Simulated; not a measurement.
## Electronic structure of Mo$_{6}$Se$_{13}$ (cell charge −3, with a compensating background) (cell with a defect) in real space

Input file:

```
crystal:
  lattice:
    - [-4.9814417626, 4.7933945709, -7.4957540085]
    - [6.6419223501, 1.9173578284, -7.4957540085]
    - [-1.6604805875, -6.7107523993, -7.4957540085]
  atoms:
    - { symbol: Mo, position: [0.8729623908, 0.9522755238, 0.1745876281] }
    - { symbol: Mo, position: [0.4138139854, 0.5592030127, 0.0268085447] }
    - { symbol: Mo, position: [0.1750972483, 0.8784091991, 0.945913861] }
    - { symbol: Mo, position: [0.7174373648, 0.486294182, 0.7962247148] }
    - { symbol: Mo, position: [0.0207414743, 0.4114239293, 0.5676601392] }
    - { symbol: Mo, position: [0.6423785609, 0.2558989032, 0.1016787974] }
    - { symbol: Mo, position: [0.9478326435, 0.1808400994, 0.8712835186] }
    - { symbol: Mo, position: [0.4837850725, 0.7946823066, 0.7209392413] }
    - { symbol: Mo, position: [0.2562207682, 0.1055546259, 0.6376312264] }
    - { symbol: Mo, position: [0.7920677071, 0.7135587867, 0.4937938145] }
    - { symbol: Mo, position: [0.3399476607, 0.3305292456, 0.3289434021] }
    - { symbol: Mo, position: [0.5670930874, 0.022246611, 0.410066922] }
    - { symbol: Se, position: [0.3616244549, 0.9000859933, 0.5154706087] }
    - { symbol: Se, position: [0.1307828236, 0.2137939472, 0.4347455961] }
    - { symbol: Se, position: [0.6753324087, 0.8193609807, 0.2846289775] }
    - { symbol: Se, position: [0.4422232197, 0.1266782644, 0.2071369443] }
    - { symbol: Se, position: [0.9769492318, 0.7494239651, 0.0518349636], spin: 0.167 }
    - { symbol: Se, position: [0.2808994422, 0.6692443621, 0.8291785626] }
    - { symbol: Se, position: [0.8979888097, 0.5154107702, 0.3648085805], spin: 0.167 }
    - { symbol: Se, position: [0.2109624267, 0.4364503482, 0.1307953856], spin: 0.167 }
    - { symbol: Se, position: [0.7462201202, 0.0545828857, 0.9750840066] }
    - { symbol: Se, position: [0.5161213473, 0.3596993912, 0.900066274] }
    - { symbol: Se, position: [0.0532907905, 0.9806847581, 0.7420628798] }
    - { symbol: Se, position: [0.588216726, 0.5917523289, 0.5960693735] }
    - { symbol: Se, position: [0.8212378528, 0.2846816586, 0.6699675011] }
    - { symbol: Se, position: [0.5097250985, 0.0481866369, 0.6635712523] }
    - { symbol: Se, position: [0.277741519, 0.3604741144, 0.5815719924] }
    - { symbol: Se, position: [0.822012576, 0.966187377, 0.4315876729] }
    - { symbol: Se, position: [0.5911184973, 0.2756832583, 0.356292726] }
    - { symbol: Se, position: [0.1248080972, 0.8970394916, 0.1993158519], spin: 0.167 }
    - { symbol: Se, position: [0.4277258386, 0.8162030575, 0.9758587298] }
    - { symbol: Se, position: [0.0454696981, 0.6632696356, 0.512424107], spin: 0.167 }
    - { symbol: Se, position: [0.3585779532, 0.5839312365, 0.278654251], spin: 0.167 }
    - { symbol: Se, position: [0.8956406793, 0.2039892039, 0.124480171] }
    - { symbol: Se, position: [0.6655276654, 0.5090955556, 0.0494868332] }
    - { symbol: Se, position: [0.2024465722, 0.1295800358, 0.8910678737] }
    - { symbol: Se, position: [0.7372217199, 0.7409081106, 0.7449646512] }
    - { symbol: Se, position: [0.9706340172, 0.4341022178, 0.8193738193] }
  host:
    lattice:
      - [1.6604805875, 0.9586789142, 7.4957540085]
      - [-1.6604805875, 0.9586789142, 7.4957540085]
      - [0.0, -1.9173578284, 7.4957540085]
    atoms:
      - { symbol: Mo, position: [0.6667793177, 0.6667793177, 0.6667793177] }
      - { symbol: Se, position: [0.4076473822, 0.4076473822, 0.4076473822] }
      - { symbol: Se, position: [0.2592403, 0.2592403, 0.2592403] }
total_charge: -3
basis:
  ecutwfc: 420
  xc_grid: 2
kpoints:
  mp_grid: { grid: [2, 2, 2], shift: [0.5, 0.5, 0.5] }
hamiltonian:
  xc: pbe
scf:
  occupations: { method: gaussian, width: 0.01 }
output:
  forces: true
  stress: false
  eigenvalues: true
  populations: true
  charged_corrections:
    defect_position: [0.10245145, 0.64091299, 0.25629761]
    epsilon: [[15.0096, 0.0, 0.0], [0.0, 15.0096, 0.0], [0.0, 0.0, 4.1627]]
  write_density: true
  write_potential: true
  elf: true
  volumetric_format: npy
magnetization:
  spin_polarized: true
relax:
  adjacent_minimum: "off"
  f_tol: 0.025
  max_steps: 45
```

Command:

```sh
dft run input.yaml --threads 4 --pin off --max-ram 10240MiB --backend cpu --events-out ev --progress --plain --runs-dir out
```

The fields are those of the run's last geometry, not of the input's.

Spin-polarised.

Level of theory: DFT PBE, scalar-relativistic, plane waves, PAW.

Core electrons are frozen (PAW), and the valence fields are smoothed inside the atomic spheres.

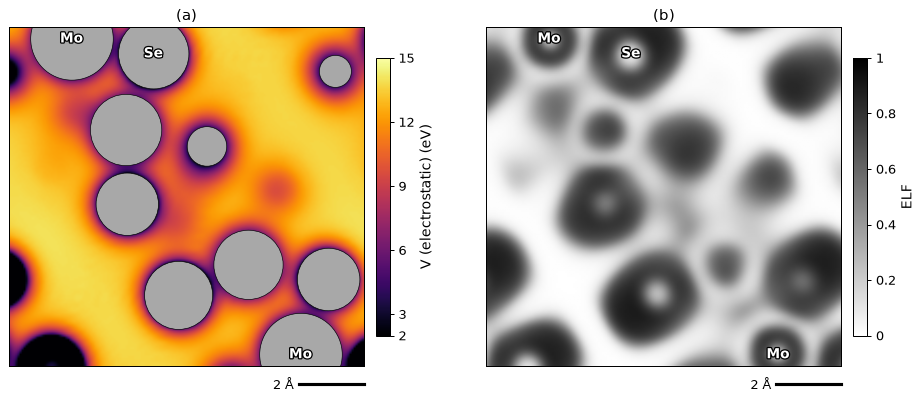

Figure 1. (a) electrostatic potential energy of an electron; (b) electron localisation function on the (001) plane of the calculation cell. Grey discs cover the atomic cores in the potential map.

Q: What does the map show?

A:
- Atoms in the plane: Mo and Se.
- Atoms just off the plane (Mo, 0.6 Å away and Se, 0.3 Å away) can leave unmarked features too.
- Mo–Se (2.55 Å): the ELF is about 0.50 at the midpoint.
- The features right at Mo lie inside the PAW spheres, where the map follows smoothed inner orbitals and isn't to be read closely.
- Outside the cores the potential energy rises away from the atoms and is highest about 2.1 Å from the nearest atoms; its zero is arbitrary.

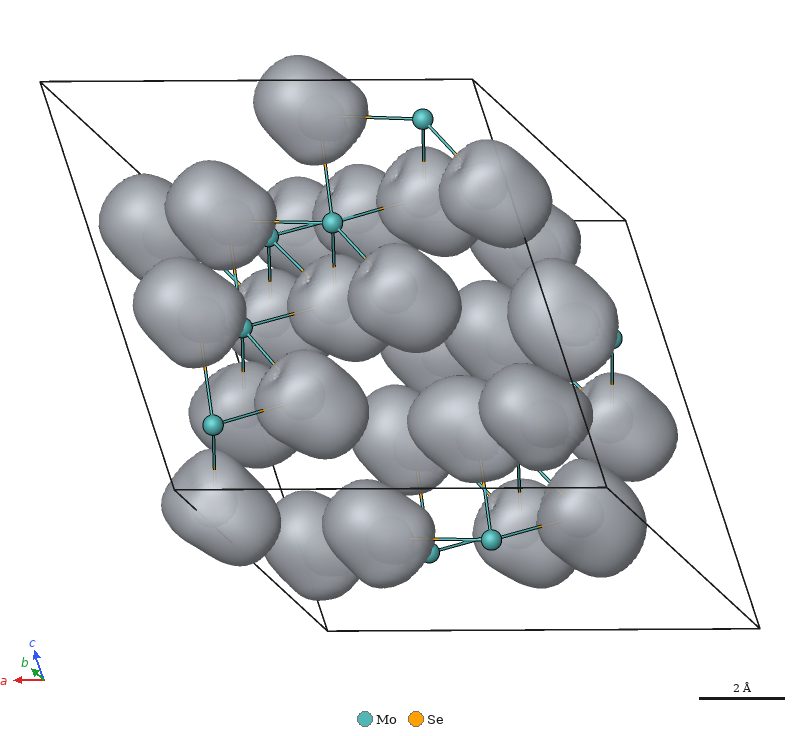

Figure 2. Isosurface of the ELF at 0.65 (grey), seen at an oblique angle. Only the valence region is drawn (cores and ρ < 0.01 e/Å³ removed). Sticks mark near contacts.

Q: Identify the bonds, lone pairs and shells in this picture.

A: The ELF exceeds this value in 26 regions wrapped around Se (the valence shell of each), counted in one cell of 38 atoms. Any copies at cell faces, edges or corners count once.


Mo–Se (2.51 Å): the ELF is about 0.50 at the midpoint.

The PBE relaxation behind this (38 atoms in its input) took 4.1 min (wall time) on 4 threads of Intel Xeon 6975P-C (Granite Rapids), with a peak memory of 5.8 GiB. The machine was shared with other jobs. The program was a development build.
